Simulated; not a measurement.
# LaAuSb₂: crystal structure

LaAuSb₂ (space group P4/nmm, No. 129), a = 4.386 Å and c = 10.284 Å. This is the relaxed structure, by LDA.

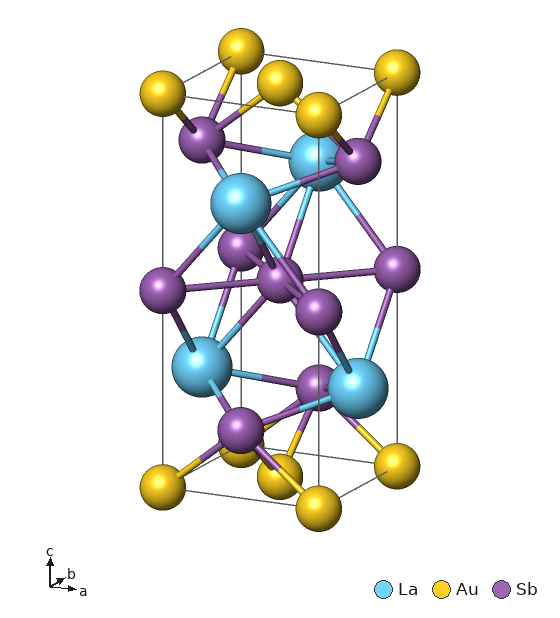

The picture shows more atoms than one cell owns: a corner is shared by eight cells, an edge by four and a face by two. That gives:

| element | place | drawn | share of each | atoms |
| --- | --- | --- | --- | --- |
| La | on a face | 4 | 1/2 | 2 |
| Au | at a corner | 8 | 1/8 | 1 |
| Au | on a face | 2 | 1/2 | 1 |
| Sb | on an edge | 4 | 1/4 | 1 |
| Sb | on a face | 4 | 1/2 | 2 |
| Sb | inside | 1 | 1 | 1 |

So the cell holds 2 La, 2 Au and 4 Sb, which is two formula units of LaAuSb₂.

Its volume is 197.83 Å³ and the atoms in it weigh 1158.78 u, so the density is 1158.78 × 1.6605 / 197.83 = 9.73 g/cm³.

Measured cost: 45 s on 8 threads of Arm Neoverse V2, shared host (cell relaxation, LDA, LaSb2Au, 8 atoms, k-mesh 8×8×4, cutoff 420 eV).
